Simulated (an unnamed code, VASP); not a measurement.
**Cross-check of SrNi2As2 between VASP and the unnamed code**

Wanted: the spread between two codes on one cell, functional and k mesh.

Calculated with the unnamed code; plane waves, with VASP 6.6.1 beside it; relaxation of cell and atoms at r2SCAN and relaxation of cell and atoms at r2SCAN with D4.

## Step 1: The starting structure

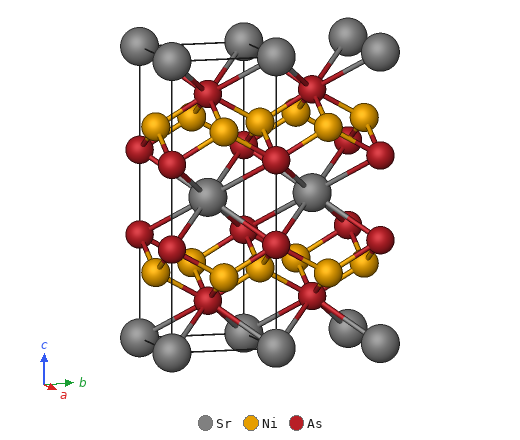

Start, viewed slightly off an axis; strontium grey, nickel orange, arsenic red. 1×2×1 cells are drawn. This picture shows the conventional cell, with its axes. Some periodic images of atoms are drawn too.

## Step 2: unnamed code: relaxation of cell and atoms, r2SCAN

The unnamed code runs on its default PAW (the set named soft_2) files.

The relaxed volume is the usual yardstick between codes: its relative difference is about their pressure difference at one cell divided by the bulk modulus.

input.yaml

```yaml
crystal:
  lattice:
    - [-2.0366277325, 2.0366277325, 5.4956000884]
    - [2.0366277325, -2.0366277325, 5.4956000884]
    - [2.0366277325, 2.0366277325, -5.4956000884]
  atoms:
    - { symbol: Sr, position: [0.0, 0.0, 0.0] }
    - { symbol: Ni, position: [0.75, 0.25, 0.5] }
    - { symbol: Ni, position: [0.25, 0.75, 0.5] }
    - { symbol: As, position: [0.64527323, 0.64527323, 0.0] }
    - { symbol: As, position: [0.35472677, 0.35472677, 0.0] }
hamiltonian:
  xc: r2scan
  pseudopotentials: { kind: paw }
magnetization:
  spin_polarized: true
kpoints:
  mp_grid: { grid: [8, 8, 8] }
scf:
  occupations: { method: fermi_dirac, width: 0.05 }
relax:
  f_tol: 0.01
  max_steps: 60
  cell: { stress_tol: 0.05 }
output:
  forces: true
  stress: true
  write_density: true
  write_potential: true
  elf: true
  volumetric_format: npy
```

Command:

```sh
$ dft run input.yaml --threads 4 --pin off --max-ram 9216MiB --backend cpu --events-out ev --progress --plain --runs-dir out
```

Numbers of over 12 decimals in the logs are rounded to 6 here.

Log:

```text
Engine: dft, aarch64-unknown-linux-gnu
Pseudopotentials: kind: paw
Pseudopotential: Sr, paw, valence charge 10, recommended cutoff 500 eV (meta_gga), Sr.paw
Pseudopotential: Ni, paw, valence charge 18, recommended cutoff 500 eV (meta_gga), Ni.paw
Pseudopotential: As, paw, valence charge 15, recommended cutoff 500 eV (meta_gga), As.paw
Functional definition: r2SCAN
  parameter k0 = 0.174
  parameter k1 = 0.065
  parameter a1 = 4.9479
  exchange = r2scan_x(k0 = k0, k1 = k1, a1 = a1)
  correlation = r2scan_c
Crystal: 5 atoms, lattice volume = 91.180 Å³
Basis set: ecut = 500 eV, 2349 PW (Γ), exchange–correlation on 192×192×192 points (64 copies of the dense FFT grid, shifted against one another)
Bands: 46, of which v1, the nominal top of the filled ones, is band 38 counted from 1 (37 counted from 0)
Symmetry: 16 space group operations
Space group: I4/mmm (ITA 139), of the structure as read, at distance tolerance 4.5e-5 Å
k-points: 59 of 512
Non-local potential: Sr, projectors of the file, l = 0: 3, l = 1: 2, l = 2: 2
Non-local potential: Ni, projectors of the file, l = 0: 3, l = 1: 2, l = 2: 3, l = 3: 1
Non-local potential: As, projectors of the file, l = 0: 2, l = 1: 2, l = 2: 3, l = 3: 1
PAW form: soft (Blöchl's): semilocal exchange-correlation on the pseudo side does not see the compensation charge
PAW frozen core: Sr, regenerated for the run's functional (the file was generated under x = pbe(κ = 0.804, μ = 0.219515), c = pbe(β = 0.066725))
PAW frozen core: Ni, regenerated for the run's functional (the file was generated under x = pbe(κ = 0.804, μ = 0.219515), c = pbe(β = 0.066725))
PAW frozen core: As, regenerated for the run's functional (the file was generated under x = pbe(κ = 0.804, μ = 0.219515), c = pbe(β = 0.066725))
PAW one-centre angular grid: Sr, 302 points (default); XC on 160 Gauss nodes
PAW one-centre angular grid: Ni, 590 points (default); XC on 160 Gauss nodes
PAW one-centre angular grid: As, 590 points (default); XC on 160 Gauss nodes
Initial density: superposition of atomic densities (chi_scale 0.1, normalization cell, long waves kept (reshape's long-wave potential 0.01 eV rms))
Initial wavefunctions: pseudopotential atomic-orbital guess
Functional: x = r2scan, c = r2scan; τ floored in thin density (d = 2e-4 eV/Å³)
SCF iter   1: F=—  HF=-24980.675534 eV  |F-HF|=—  |Δ(HF+E_count)|=         —  Δρ=7.50e-2 (↑7.50e-2 ↓7.50e-2)  dr2=1.81e1  dr2_τ=5.30e-2  dr2_m=0.00e0  M=0.000 μB ∫|m|=0.000 μB  β_m=0.30  ethr=3.10e-3  ⟨swp⟩=7.4  Hψ=11575  notcnv=0  defer=11
preconditioner: auto → Kerker (q_TF=auto, 2.647 Å⁻¹)  [metal: Δε(μ)=0.059 eV  Ē_g=10.400 eV  σ=0.050 eV  W_gap=0.29  n_scr=32 (ndim 8)  ℏωp=24.0 eV  f_vac=0.000  D(μ)=2.04/eV (n_scr^D=10)]
spin=Collinear: Kerker preconditioning applied to the charge; magnetization (m = ρ↑ − ρ↓) channel mixes plain (no charge-response kernel on spin).
SCF iter   2: F=—  HF=-24979.030282 eV  |F-HF|=—  |Δ(HF+E_count)|=    1.65e0  Δρ=2.08e-2 (↑2.08e-2 ↓2.08e-2)  dr2=1.29e0  dr2_τ=1.20e-2  dr2_m=0.00e0  M=0.000 μB ∫|m|=0.000 μB  β_m=0.29  ethr=3.10e-3  ⟨swp⟩=3.0  Hψ=6045  notcnv=0  defer=129
SCF iter   3: F=—  HF=-24978.803160 eV  |F-HF|=—  |Δ(HF+E_count)|=   2.27e-1  Δρ=1.56e-2 (↑1.56e-2 ↓1.56e-2)  dr2=1.30e0  dr2_τ=1.12e-3  dr2_m=0.00e0  M=0.000 μB ∫|m|=0.000 μB  β_m=0.46  ethr=1.69e-3  ⟨swp⟩=2.3  Hψ=4213  notcnv=0  defer=120
SCF iter   4: F=—  HF=-24975.922165 eV  |F-HF|=—  |Δ(HF+E_count)|=    2.88e0  Δρ=1.12e-1 (↑5.67e-2 ↓1.12e-1)  dr2=2.73e0  dr2_τ=3.91e-2  dr2_m=5.78e0  M=3.933 μB ∫|m|=3.943 μB  ethr=1.69e-3  ⟨swp⟩=2.9  Hψ=3935  notcnv=0  defer=120
Mixer restart at iter 4: flushing history
SCF iter   5: F=—  HF=-24978.060131 eV  |F-HF|=—  |Δ(HF+E_count)|=         —  Δρ=4.41e-2 (↑4.41e-2 ↓1.44e-2)  dr2=1.15e0  dr2_τ=8.91e-3  dr2_m=5.39e-1  M=1.905 μB ∫|m|=1.985 μB  β_m=0.46  ethr=1.69e-3  ⟨swp⟩=4.2  Hψ=10818  notcnv=0  defer=96
SCF iter   6: F=—  HF=-24978.344396 eV  |F-HF|=—  |Δ(HF+E_count)|=   2.84e-1  Δρ=5.91e-2 (↑1.64e-2 ↓5.91e-2)  dr2=1.53e0  dr2_τ=7.39e-3  dr2_m=1.10e0  M=1.152 μB ∫|m|=1.249 μB  β_m=0.51  ethr=1.52e-3  ⟨swp⟩=2.9  Hψ=8384  notcnv=0  defer=180
SCF iter   7: F=—  HF=-24978.440693 eV  |F-HF|=—  |Δ(HF+E_count)|=   9.63e-2  Δρ=3.64e-2 (↑3.64e-2 ↓1.04e-2)  dr2=1.23e0  dr2_τ=1.99e-3  dr2_m=1.90e-1  M=1.246 μB ∫|m|=1.333 μB  β_m=0.10  ethr=1.52e-3  ⟨swp⟩=3.0  Hψ=11209  notcnv=0  defer=224
SCF iter   8: F=—  HF=-24978.385967 eV  |F-HF|=—  |Δ(HF+E_count)|=   5.47e-2  Δρ=2.06e-2 (↑2.06e-2 ↓1.63e-2)  dr2=2.52e-2  dr2_τ=1.52e-3  dr2_m=2.77e-1  M=0.847 μB ∫|m|=0.953 μB  β_m=0.38  ethr=1.52e-3  ⟨swp⟩=2.0  Hψ=7386  notcnv=0  defer=223
SCF iter   9: F=—  HF=-24978.514365 eV  |F-HF|=—  |Δ(HF+E_count)|=   1.28e-1  Δρ=9.91e-3 (↑9.91e-3 ↓3.25e-3)  dr2=3.14e-2  dr2_τ=3.12e-4  dr2_m=3.32e-2  M=0.236 μB ∫|m|=0.317 μB  β_m=0.55  ethr=3.32e-5  ⟨swp⟩=2.4  Hψ=10618  notcnv=0  defer=224
SCF iter  10: F=—  HF=-24978.521954 eV  |F-HF|=—  |Δ(HF+E_count)|=   7.59e-3  Δρ=5.06e-3 (↑2.64e-3 ↓5.06e-3)  dr2=2.74e-2  dr2_τ=8.31e-5  dr2_m=4.51e-3  M=-0.088 μB ∫|m|=0.090 μB  β_m=0.77  ethr=3.32e-5  ⟨swp⟩=2.0  Hψ=9568  notcnv=0  defer=228
[...]
SCF iter   1: F=—  HF=-24978.527415 eV  |F-HF|=—  |Δ(HF+E_count)|=         —  Δρ=3.89e-6 (↑3.89e-6 ↓3.89e-6)  dr2=6.77e-8  dr2_τ=5.15e-9  dr2_m=0.00e0  M=0.000 μB ∫|m|=0.000 μB  β_m=0.30  ethr=5.90e-6  ⟨swp⟩=2.7  Hψ=17633  notcnv=0
eigensolver tolerance schedule: the retry pair's looser diagonalisation over-reported the residual by 66303.70 of it (diagonalisation noise at an unbounded share of the residual, at the tolerance the schedule requests for it); recorded, not acted on — ethr = c·dr2/N_el stays at c = 1.0e-1
preconditioner: auto → Kerker (q_TF=auto, 2.647 Å⁻¹)  [metal: Δε(μ)=0.024 eV  Ē_g=9.867 eV  σ=0.050 eV  W_gap=0.12  n_scr=32 (ndim 8)  ℏωp=24.0 eV  f_vac=0.005  D(μ)=2.83/eV (n_scr^D=24)]
spin=Collinear: Kerker preconditioning applied to the charge; magnetization (m = ρ↑ − ρ↓) channel mixes plain (no charge-response kernel on spin).
SCF iter   2: F=—  HF=-24978.527493 eV  |F-HF|=—  |Δ(HF+E_count)|=   7.85e-5  Δρ=4.86e-6 (↑4.86e-6 ↓4.86e-6)  dr2=6.14e-8  dr2_τ=6.41e-9  dr2_m=0.00e0  M=0.000 μB ∫|m|=0.000 μB  β_m=0.30  ethr=8.90e-11  ⟨swp⟩=11.5  Hψ=26504  notcnv=0
SCF iter   3: F=-24978.527493 eV  HF=-24978.527493 eV  |F-HF|=1.09e-9  |Δ(HF+E_count)|=   2.68e-9  Δρ=1.21e-6 (↑1.21e-6 ↓1.21e-6)  dr2=4.63e-9  dr2_τ=2.69e-10  dr2_m=0.00e0  M=0.000 μB ∫|m|=0.000 μB  ethr=8.07e-11  ⟨swp⟩=6.9  Hψ=16265  notcnv=0
SCF 2 converged in 3 iterations: F = -24978.527493 eV  dr2 = 4.63e-9
relax step   1: F+E_penalty+E_count = -24978.52749322 eV  Δ(F+E_penalty+E_count) = +0.000e0 eV  max|allowed force component| = 2.222e-2 eV/Å  Δτ_max = 0.0000 Å  P = +0.031 GPa  Ω = 91.180 Å³  (3 SCF iters, dr2 threshold 1.00e-7 eV, accepted)
[...]
relax step   2: F+E_penalty+E_count = -24978.52762659 eV  Δ(F+E_penalty+E_count) = -1.334e-4 eV  max|allowed force component| = 3.662e-4 eV/Å  Δτ_max = 0.0042 Å  P = -0.071 GPa  Ω = 91.424 Å³  energy of the carried Pulay correction = -1.120e-4 eV  (8 SCF iters, dr2 threshold 6.51e-8 eV, accepted)
[...]
relax step   3: F+E_penalty+E_count = -24978.52770046 eV  Δ(F+E_penalty+E_count) = -7.387e-5 eV  max|allowed force component| = 6.989e-3 eV/Å  Δτ_max = 0.0005 Å  P = -0.010 GPa  Ω = 91.404 Å³  energy of the carried Pulay correction = -1.027e-4 eV  (7 SCF iters, dr2 threshold 3.40e-8 eV, accepted)
[...]
relax step   4: F+E_penalty+E_count = -24978.52780385 eV  Δ(F+E_penalty+E_count) = -1.034e-4 eV  max|allowed force component| = 7.029e-3 eV/Å  Δτ_max = 0.0000 Å  P = -0.009 GPa  Ω = 91.404 Å³  stress off target by 3.67e-2 GPa  SCF on the basis re-selected at this cell (its energy is not comparable with the rows above)  (9 SCF iters)
basis re-selected at this cell: Δ(F+E_penalty+E_count) = -1.034e-4 eV, ΔP = +0.001 GPa vs the last step (what re-selecting the basis moved, of the pressure what is left beyond the Pulay correction that the steps carried, after the strain that the cell walked since its last selection, with what the two solves' SCF thresholds leave and, on support functions, any second-order correction that the steps lacked; it is no m [...]
SCF converged after 9 iterations
Magnetization: 0.0000 μB (38.0000 up, 38.0000 down)
Absolute magnetization: 0.0000 μB (∫|ρ↑−ρ↓|)
Spin contamination: 0.0000 ħ² per cell (⟨S²⟩ above its minimum at these occupations)
Per-site moments (μB) at R_I (Å): [(0.0, 1.359914), (0.0, 0.964447), (0.0, 0.964447), (0.0, 0.964447), (0.0, 0.964447)]
Free energy (F): -24978.527804 eV
Harris-Foulkes:  -24978.527804 eV  (|F-HF|=2.18e-11)
Internal energy: -24978.504840 eV  (E = F + TS)
E sigma→0 (E₀):  -24978.516322 eV
Entropy (-TS):   -0.022964 eV (-4.593 meV/atom)
Fermi energy:    12.683206 eV
--- Per-component energies (eV) ---
  E_band       = -1287.357810
  E_kinetic    = 1023.673902
  E_local      = -14386.174726  (includes V_loc(G=0)·N_el)
  E_nonlocal   = 153.880238
  E_hartree    = 6606.049948
  E_xc         = -470.781685
  E_vxc        = -582.208322  (∫ρ·V_xc dr)
  E_paw        = -9711.236790  (= ΣΔE_a)
  E_vpaw       = -744.327979  (= ΣTr[D̂ρ^β])
  E_aug_tail   = 0.000456  (compensation charges beyond the density's cutoff)
  E_vtau       = 35.698107  (kinetic-family band-sum trace: ∫τ·v_τ [+ j·A + Jᵃ·Aᵃ] dr)
  E_ewald      = -8190.255193
  E_core_change = -3.660989  (= ΣΔE_core)
  E_smearing   = -0.022964  (= −TS)
  E_closure    = 0.000000  (closes the sum)
  Σ components = -24978.527804   (vs F -24978.527804, Δ=0.00e0)
--- Forces (eV/Å), atoms counted from 1 ---
  atom   1  Sr     0.00000000     0.00000000    -0.00000000
  atom   2  Ni     0.00000000     0.00000000     0.00000000
  atom   3  Ni    -0.00000000     0.00000000     0.00000000
  atom   4  As    -0.00000000     0.00000000    -0.00702933
  atom   5  As     0.00000000     0.00000000     0.00702933
  max |Σ_I F_I| component: 1.95e-18 eV/Å
--- Stress (GPa, compression-positive) ---
       -0.031543       0.000000       0.000000
        0.000000      -0.031543      -0.000000
        0.000000       0.000000       0.036659
  P = ⅓ Tr σ = -0.0088 GPa (-0.088 kbar)
--- Band table (eV; the first three rows and the last of 118) ---
  k-point 0 ↑: bands = [... 34 lower, 11.4133, 11.4133, 11.6748, 13.7210, 14.1255, 14.1255, 15.6922, 15.8681, ... 4 higher]
  k-point 1 ↑: bands = [... 34 lower, 11.1229, 11.2708, 11.8773, 12.9236, 13.2990, 15.3659, 15.5204, 16.6539, ... 4 higher]
  k-point 2 ↑: bands = [... 34 lower, 10.9808, 10.9847, 11.9361, 12.2617, 12.6306, 14.8221, 16.6836, 16.8143, ... 4 higher]
  k-point 58 ↓: bands = [... 34 lower, 11.5296, 11.6748, 12.5362, 12.8003, 13.9053, 14.5755, 14.5755, 15.0806, ... 4 higher]
--- Relaxed structure (3 steps of the walk, 3 accepted, 1 SCFs on fresh bases) ---
  F+E_penalty+E_count = -24978.52780385 eV   max|allowed force component| = 7.029e-3 eV/Å   (the final SCF, on the basis selected at the relaxed cell)
  cell:  # Å, volume = 91.4036 Å³
    - [-2.035257, 2.035257, 5.516520]
    - [2.035257, -2.035257, 5.516520]
    - [2.035257, 2.035257, -5.516520]
  atoms:
    - { symbol: Sr, position: [0, 0, 0] }
    - { symbol: Ni, position: [0.750000, 0.250000, 0.500000] }
    - { symbol: Ni, position: [0.250000, 0.750000, 0.500000] }
    - { symbol: As, position: [0.645700, 0.645700, 0] }
    - { symbol: As, position: [0.354300, 0.354300, 0] }
```

It took 46 s on 4 threads of Arm Neoverse V2, shared host; peak memory 1.3 GiB; 3 min of CPU time.

(Part 1 of 2 ends here.)

[Lines on the potential files, build, host, timing and source positions are cut from VASP's logs without a mark.]

[Logs are printed without paths, hosts, clocks, repeated set-up lines and the standing remarks that a program may print on its own settings, such as how far it seeks lower states.]

[Hosts, paths, dates, database ids (printed as entryN), source tags and the programs' standing remarks are cut or masked in the printed files.]
